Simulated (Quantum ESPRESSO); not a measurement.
# Ba2FeReO6: which magnetic order is lowest

Wanted: the moments of Ba2FeReO6 and the energy of each order that was tried.

Main program and level: Quantum ESPRESSO 7.5; PBE with U = 4.5 eV on Fe d and U = 1.5 eV on Re d (ortho-atomic projectors); plane waves with GBRV 1.5 PBE potentials, no spin-orbit coupling.

### Step 1. The structure

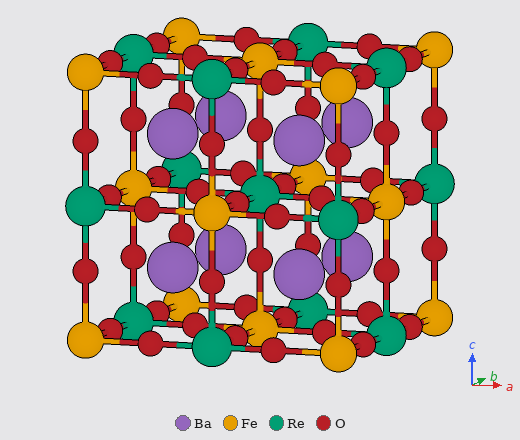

The cell as given, from a free direction (barium purple, iron orange, rhenium teal, oxygen red). This picture shows the conventional cell, with its axes. Some periodic images of atoms are drawn too.

Coordinates:

```cif
data_structure
_symmetry_space_group_name_H-M 'P 1'
_symmetry_Int_Tables_number 1
_cell_length_a 5.7695
_cell_length_b 5.7695
_cell_length_c 5.7695
_cell_angle_alpha 60.000
_cell_angle_beta 60.000
_cell_angle_gamma 60.000
_cell_volume 135.80
loop_
_atom_site_label
_atom_site_type_symbol
_atom_site_fract_x
_atom_site_fract_y
_atom_site_fract_z
_atom_site_occupancy
Ba1 Ba 0.25000 0.25000 0.25000 1
Ba2 Ba 0.75000 0.75000 0.75000 1
Fe3 Fe 0.00000 0.00000 0.00000 1
Re4 Re 0.50000 0.50000 0.50000 1
O5 O 0.74314 0.25686 0.74314 1
O6 O 0.25686 0.74314 0.25686 1
O7 O 0.25686 0.74314 0.74314 1
O8 O 0.25686 0.25686 0.74314 1
O9 O 0.74314 0.25686 0.25686 1
O10 O 0.74314 0.74314 0.25686 1
```

The cell comes from Materials Project 2023-11-01, a database of computed structures, and need not be the stable phase.

### Step 2. Run 1 (ferro ++)

The signs are those of the starting moments on the seeded atoms, the atoms that are given a moment.

The input, pw.in:

```
&CONTROL
  calculation = 'scf'
  prefix = 'pwscf'
  outdir = './tmp'
  pseudo_dir = './pseudo'
  disk_io = 'nowf'
/
&SYSTEM
  ibrav = 0
  celldm(1) = 8
  nat = 10
  ntyp = 4
  ecutwfc = 40
  ecutrho = 280
  nbnd = 60
  occupations = 'smearing'
  smearing = 'fd'
  degauss = 0.00367493
  nspin = 2
  starting_magnetization(1) = 0
  starting_magnetization(2) = 0.25
  starting_magnetization(3) = 0.1333
  starting_magnetization(4) = 0
/
&ELECTRONS
  conv_thr = 2d-08
  electron_maxstep = 150
  mixing_beta = 0.3
/
ATOMIC_SPECIES
Ba    137.3270 ba_pbe_v1.uspp.F.UPF
Fe     55.8450 fe_pbe_v1.5.uspp.F.UPF
Re    186.2070 re_pbe_v1.2.uspp.F.UPF
O      15.9990 o_pbe_v1.2.uspp.F.UPF
CELL_PARAMETERS alat
   0.0000000000000    0.9636826395402    0.9636826395402
   0.9636826395402    0.0000000000000    0.9636826395402
   0.9636826395402    0.9636826395402    0.0000000000000
ATOMIC_POSITIONS crystal
Ba      0.2500000000    0.2500000000    0.2500000000
Ba      0.7500000000    0.7500000000    0.7500000000
Fe      0.0000000000    0.0000000000    0.0000000000
Re      0.5000000000    0.5000000000    0.5000000000
O       0.7431390000    0.2568610000    0.7431390000
O       0.2568610000    0.7431390000    0.2568610000
O       0.2568610000    0.7431390000    0.7431390000
O       0.2568610000    0.2568610000    0.7431390000
O       0.7431390000    0.2568610000    0.2568610000
O       0.7431390000    0.7431390000    0.2568610000
K_POINTS automatic
6 6 6 0 0 0
HUBBARD {ortho-atomic}
U Fe-3d 4.5000
U Re-5d 1.5000
```

Run with:

```sh
> OMP_NUM_THREADS=1 mpirun -n 4 pw.x -nk 4 -in pw.in > pw.out
```

The program printed:

```text
Program PWSCF v.7.5 starts

     Message from routine setup:
     using ibrav=0 with symmetry is DISCOURAGED, use correct ibrav instead

     K-points division:     npool     =       4
     Subspace diagonalization in iterative solution of the eigenvalue problem:

     G-vector sticks info
     --------------------
     sticks:   dense  smooth     PW     G-vecs:    dense   smooth      PW
     Sum        2287    1303    379                72377    31139    4957

     Using Slab Decomposition

     bravais-lattice index     =            0
     lattice parameter (alat)  =       8.0000  a.u.
     unit-cell volume          =     916.4358 (a.u.)^3
     number of atoms/cell      =           10
     number of atomic types    =            4
     number of electrons       =        87.00
     number of Kohn-Sham states=           60
     kinetic-energy cutoff     =      40.0000  Ry
     charge density cutoff     =     280.0000  Ry
     scf convergence threshold =      2.0E-08
     mixing beta               =       0.3000
     number of iterations used =            8  plain     mixing
     Exchange-correlation= SLA  PW   PBE  PBE
                           (   1   4   3   4   0   0   0)
     Hubbard projectors: ortho-atomic
     Hubbard parameters of DFT+U (Dudarev formulation) in eV:
     U(Fe-3d) =  4.5000
     U(Re-5d) =  1.5000

     Internal variables: lda_plus_u =T, lda_plus_u_kind = 0

     Internal variables: orbital_resolved =F, hub_pot_fix =F, apply_U = F

     celldm(1)=   8.000000  celldm(2)=   0.000000  celldm(3)=   0.000000
     celldm(4)=   0.000000  celldm(5)=   0.000000  celldm(6)=   0.000000

     crystal axes: (cart. coord. in units of alat)
               a(1) = (   0.000000   0.963683   0.963683 )
               a(2) = (   0.963683   0.000000   0.963683 )
               a(3) = (   0.963683   0.963683   0.000000 )

     reciprocal axes: (cart. coord. in units 2 pi/alat)
               b(1) = ( -0.518843  0.518843  0.518843 )
               b(2) = (  0.518843 -0.518843  0.518843 )
               b(3) = (  0.518843  0.518843 -0.518843 )

     PseudoPot. # 1 for Ba read from file:
     ba_pbe_v1.uspp.F.UPF
     Pseudo is Ultrasoft + core correction, Zval = 10.0
     Generated by new atomic code, or converted to UPF format
     Using radial grid of  907 points,  7 beta functions with:
                l(1) =   0
                l(2) =   0
                l(3) =   1
                l(4) =   1
                l(5) =   2
                l(6) =   2
                l(7) =   3
     Q(r) pseudized with  6 coefficients,  rinner =    1.700   1.700   1.700
                                                       1.700   1.700   1.700
                                                       1.700

     PseudoPot. # 2 for Fe read from file:
     fe_pbe_v1.5.uspp.F.UPF
     Pseudo is Ultrasoft + core correction, Zval = 16.0
     Generated by new atomic code, or converted to UPF format
     Using radial grid of  861 points,  6 beta functions with:
                l(1) =   0
                l(2) =   0
                l(3) =   1
                l(4) =   1
                l(5) =   2
                l(6) =   2
     Q(r) pseudized with  8 coefficients,  rinner =    1.000   1.000   1.000
                                                       1.000   1.000

     PseudoPot. # 3 for Re read from file:
     re_pbe_v1.2.uspp.F.UPF
     Pseudo is Ultrasoft + core correction, Zval = 15.0
     Generated by new atomic code, or converted to UPF format
     Using radial grid of  981 points,  8 beta functions with:
                l(1) =   0
                l(2) =   0
                l(3) =   1
                l(4) =   1
                l(5) =   2
                l(6) =   2
                l(7) =   3
                l(8) =   3
     Q(r) pseudized with  8 coefficients,  rinner =    1.150   1.150   1.150
                                                       1.150   1.150   1.150
                                                       1.150

     PseudoPot. # 4 for O  read from file:
     o_pbe_v1.2.uspp.F.UPF
     Pseudo is Ultrasoft + core correction, Zval =  6.0
     Generated by new atomic code, or converted to UPF format
     Using radial grid of  737 points,  5 beta functions with:
                l(1) =   0
                l(2) =   0
                l(3) =   1
                l(4) =   1
                l(5) =   2
     Q(r) pseudized with  8 coefficients,  rinner =    0.900   0.900   0.900
                                                       0.900   0.900

     atomic species   valence    mass     pseudopotential
     Ba               10.00   137.32700     Ba( 1.00)
     Fe               16.00    55.84500     Fe( 1.00)
     Re               15.00   186.20700     Re( 1.00)
     O                 6.00    15.99900     O ( 1.00)

     Starting magnetic structure
     atomic species   magnetization
     Ba              0.000
     Fe              0.250
     Re              0.133
     O               0.000

     48 Sym. Ops., with inversion, found

   Cartesian axes

     site n.     atom                  positions (alat units)
         1        Ba     tau(   1) = (   0.4818413   0.4818413   0.4818413  )
         2        Ba     tau(   2) = (   1.4455240   1.4455240   1.4455240  )
         3        Fe     tau(   3) = (   0.0000000   0.0000000   0.0000000  )
         4        Re     tau(   4) = (   0.9636826   0.9636826   0.9636826  )
         5        O      tau(   5) = (   0.9636826   1.4323003   0.9636826  )
         6        O      tau(   6) = (   0.9636826   0.4950650   0.9636826  )
         7        O      tau(   7) = (   1.4323003   0.9636826   0.9636826  )
         8        O      tau(   8) = (   0.9636826   0.9636826   0.4950650  )
         9        O      tau(   9) = (   0.4950650   0.9636826   0.9636826  )
        10        O      tau(  10) = (   0.9636826   0.9636826   1.4323003  )

     number of k points=    16  Fermi-Dirac smearing, width (Ry)=  0.0037
                       cart. coord. in units 2pi/alat
        k(    1) = (   0.0000000   0.0000000   0.0000000), wk =   0.0046296
        k(    2) = (   0.0864738   0.0864738  -0.0864738), wk =   0.0370370
        k(    3) = (   0.1729477   0.1729477  -0.1729477), wk =   0.0370370
        k(    4) = (  -0.2594215  -0.2594215   0.2594215), wk =   0.0185185
        k(    5) = (   0.1729477  -0.0000000   0.0000000), wk =   0.0277778
        [... 11 further k-points ...]

     Dense  grid:    72377 G-vectors     FFT dimensions: (  60,  60,  60)

     Smooth grid:    31139 G-vectors     FFT dimensions: (  45,  45,  45)

     Check: negative core charge=   -0.000011
     Generating pointlists ...
     new r_m :   0.2811 (alat units)  2.2491 (a.u.) for type    1
     new r_m :   0.2042 (alat units)  1.6337 (a.u.) for type    2
     new r_m :   0.1933 (alat units)  1.5464 (a.u.) for type    3
     new r_m :   0.1933 (alat units)  1.5464 (a.u.) for type    4

     Initial potential from superposition of free atoms

     starting charge      85.4699, renormalised to      87.0000

     negative rho (up, down):  1.700E-01 1.524E-01

     STARTING HUBBARD OCCUPATIONS:

     =================== HUBBARD OCCUPATIONS ===================
     ------------------------ ATOM    3 ------------------------
     Tr[ns(  3)] (up, down, total) =   5.00000  0.00000  5.00000
     Atomic magnetic moment for atom   3 =   5.00000
     [... lines left out ...]
     ------------------------ ATOM    4 ------------------------
     Tr[ns(  4)] (up, down, total) =   4.50000  0.00000  4.50000
     Atomic magnetic moment for atom   4 =   4.50000
     [... lines left out ...]
     Number of occupied Hubbard levels =    9.5000

     Atomic wfc used for Hubbard projectors are orthogonalized

     Starting wfcs are   76 randomized atomic wfcs

     Self-consistent Calculation

     iteration #  1     ecut=    40.00 Ry     beta= 0.30
     Davidson diagonalization with overlap
     ethr =  1.00E-02,  avg # of iterations =  2.0

     =================== HUBBARD OCCUPATIONS ===================
     ------------------------ ATOM    3 ------------------------
     Tr[ns(  3)] (up, down, total) =   4.96932  2.16653  7.13585
     Atomic magnetic moment for atom   3 =   2.80279
     [... lines left out ...]
     ------------------------ ATOM    4 ------------------------
     Tr[ns(  4)] (up, down, total) =   1.13551  0.86473  2.00024
     Atomic magnetic moment for atom   4 =   0.27077
     [... lines left out ...]
     Number of occupied Hubbard levels =    9.1361

     negative rho (up, down):  1.717E-01 1.596E-01

     total energy              =    -774.05637151 Ry
     estimated scf accuracy    <       5.82766347 Ry

     total magnetization       =     3.00 Bohr mag/cell
     absolute magnetization    =     3.35 Bohr mag/cell

     iteration #  2     ecut=    40.00 Ry     beta= 0.30
     Davidson diagonalization with overlap
     ethr =  6.70E-03,  avg # of iterations =  2.3

     negative rho (up, down):  1.672E-01 1.563E-01

     total energy              =    -773.26436782 Ry
     estimated scf accuracy    <      22.58244678 Ry

     total magnetization       =     1.00 Bohr mag/cell
     absolute magnetization    =     2.09 Bohr mag/cell

     iteration #  3     ecut=    40.00 Ry     beta= 0.30
     Davidson diagonalization with overlap
     ethr =  6.70E-03,  avg # of iterations =  2.0

     negative rho (up, down):  1.650E-01 1.568E-01

     total energy              =    -775.59122607 Ry
     estimated scf accuracy    <       2.76492636 Ry

     total magnetization       =     2.96 Bohr mag/cell
     absolute magnetization    =     3.01 Bohr mag/cell

     [... further iterations left out ...]

     iteration # 18     ecut=    40.00 Ry     beta= 0.30
     Davidson diagonalization with overlap
     ethr =  5.14E-08,  avg # of iterations =  1.9

     negative rho (up, down):  1.525E-01 1.625E-01

     total energy              =    -775.74740231 Ry
     estimated scf accuracy    <       0.00000045 Ry

     total magnetization       =     5.22 Bohr mag/cell
     absolute magnetization    =     5.27 Bohr mag/cell

     iteration # 19     ecut=    40.00 Ry     beta= 0.30
     Davidson diagonalization with overlap
     ethr =  5.13E-10,  avg # of iterations =  2.6

     negative rho (up, down):  1.526E-01 1.625E-01

     total energy              =    -775.74740358 Ry
     estimated scf accuracy    <       0.00000133 Ry

     total magnetization       =     5.21 Bohr mag/cell
     absolute magnetization    =     5.26 Bohr mag/cell

     iteration # 20     ecut=    40.00 Ry     beta= 0.30
     Davidson diagonalization with overlap
     ethr =  5.13E-10,  avg # of iterations =  2.0

     negative rho (up, down):  1.526E-01 1.625E-01

     total energy              =    -775.74740512 Ry
     estimated scf accuracy    <       0.00000006 Ry

     total magnetization       =     5.20 Bohr mag/cell
     absolute magnetization    =     5.24 Bohr mag/cell

     iteration # 21     ecut=    40.00 Ry     beta= 0.30
     Davidson diagonalization with overlap
     ethr =  6.53E-11,  avg # of iterations =  2.1

     negative rho (up, down):  1.526E-01 1.625E-01

     Magnetic moment per site  (integrated on atomic sphere of radius R)
     atom   1 (R=0.281)  charge=  6.9798  magn=  0.0008
     atom   2 (R=0.281)  charge=  6.9798  magn=  0.0008
     atom   3 (R=0.204)  charge= 13.2374  magn=  3.8584
     atom   4 (R=0.193)  charge=  9.5412  magn=  0.3427
     atom   5 (R=0.193)  charge=  5.4432  magn=  0.0794
     atom   6 (R=0.193)  charge=  5.4432  magn=  0.0794
     atom   7 (R=0.193)  charge=  5.4432  magn=  0.0794
     atom   8 (R=0.193)  charge=  5.4432  magn=  0.0794
     atom   9 (R=0.193)  charge=  5.4432  magn=  0.0794
     atom  10 (R=0.193)  charge=  5.4432  magn=  0.0794

     End of self-consistent calculation

     =================== HUBBARD OCCUPATIONS ===================
     ------------------------ ATOM    3 ------------------------
     Tr[ns(  3)] (up, down, total) =   4.96922  0.87596  5.84519
     Atomic magnetic moment for atom   3 =   4.09326
     [... lines left out ...]
     ------------------------ ATOM    4 ------------------------
     Tr[ns(  4)] (up, down, total) =   2.66875  2.12640  4.79515
     Atomic magnetic moment for atom   4 =   0.54235
     [... lines left out ...]
     Number of occupied Hubbard levels =   10.6403

     [... lines left out ...]
     the Fermi energy is    12.6265 ev

!    total energy              =    -775.74740522 Ry
     estimated scf accuracy    <       0.00000002 Ry
     smearing contrib. (-TS)   =      -0.00430415 Ry
     internal energy E=F+TS    =    -775.74310107 Ry

     The total energy is F=E-TS. E is the sum of the following terms:
     one-electron contribution =    -298.71792145 Ry
     hartree contribution      =     199.15021848 Ry
     xc contribution           =    -181.25333433 Ry
     ewald contribution        =    -495.17863053 Ry
     Hubbard energy            =       0.25656677 Ry

     total magnetization       =     5.19 Bohr mag/cell
     absolute magnetization    =     5.24 Bohr mag/cell

     convergence has been achieved in  21 iterations

=------------------------------------------------------------------------------=
   JOB DONE.
=------------------------------------------------------------------------------=
```

It took 67 s on 4 MPI ranks of Intel Xeon 6975P-C (Granite Rapids), shared host; peak memory 1.3 GiB; 4.4 min of CPU time.

Spin moment in the atom's sphere by atom:

```csv
atom,spin moment in the atom's sphere (μB)
Ba1,0.00
Ba2,0.00
Fe3,3.86
Re4,0.34
O5,0.08
O6,0.08
O7,0.08
O8,0.08
O9,0.08
O10,0.08
```

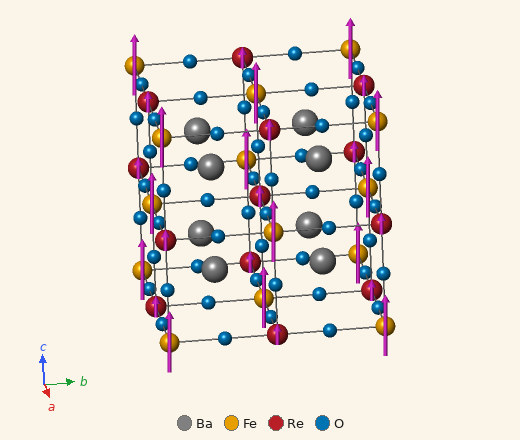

Spin moment in the atom's sphere as arrows, the longest 3.86 μB. Up and down stand for the sign. Arrows give size and sign along the axis of quantisation, drawn up and down the page. Each arrow also spans its atom, so small moments look longer than they are. Some periodic images of atoms are drawn too.

Read from the output:

```
smearing term TS       : 0.05856 eV
magnetization          : 5.193 μB
absolute magnetization : 5.243 μB
final state            : ferromagnetic
```

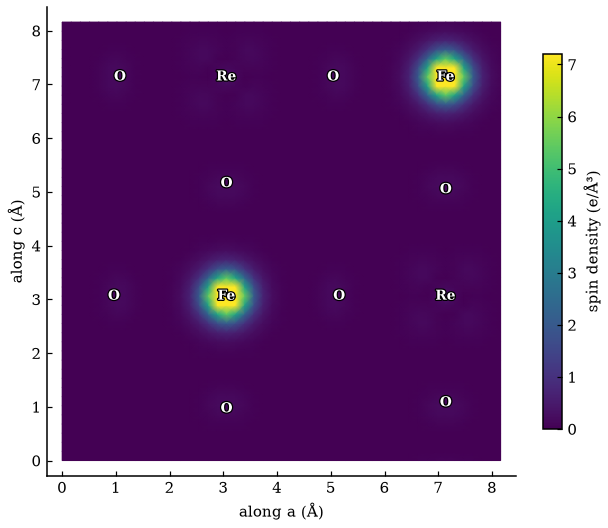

Spin density in the ac plane of the conventional cell at fractional y = 0.000, with atoms of Fe and Re and O within 0.2 Å of it. The map starts off the cell's origin, so that atoms lie inside it.

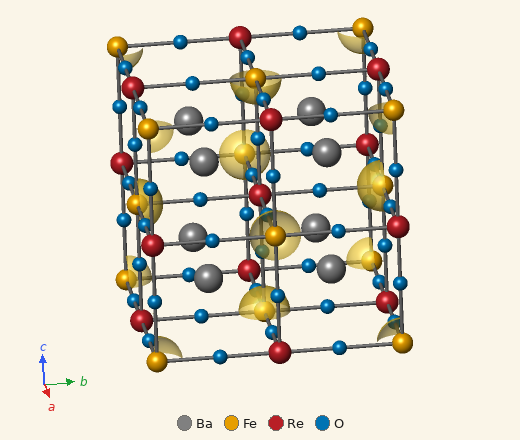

Surface of spin density = 0.23 e/Å³, which holds about 70 % of the integral of its size.

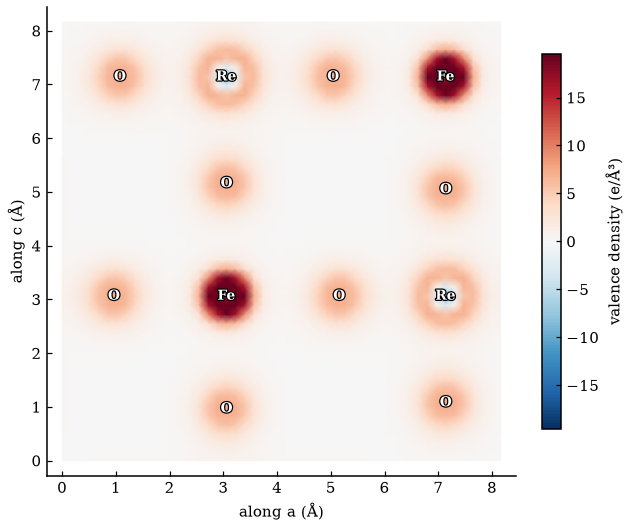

Valence density in the ac plane of the conventional cell at fractional y = 0.000, with atoms of Fe and Re and O within 0.2 Å of it. It is the smooth field of the valence electrons, not physical close to the nuclei. The map starts off the cell's origin, so that atoms lie inside it.

[end of part 1 of 3]

[Logs and program files are shortened in this print: banners, set-up blocks, solver, clock and traceback lines can be left out without a mark of their own.]

[Logs are printed without paths, hosts, clocks, repeated set-up lines and the standing remarks that a program may print on its own settings, such as how far it seeks lower states.]

[Hosts, paths, dates, database ids (printed as entryN), source tags and the programs' standing remarks are cut or masked in the printed files.]

[Where a cell is said to come from a database of computed structures, the database is the Materials Project.]
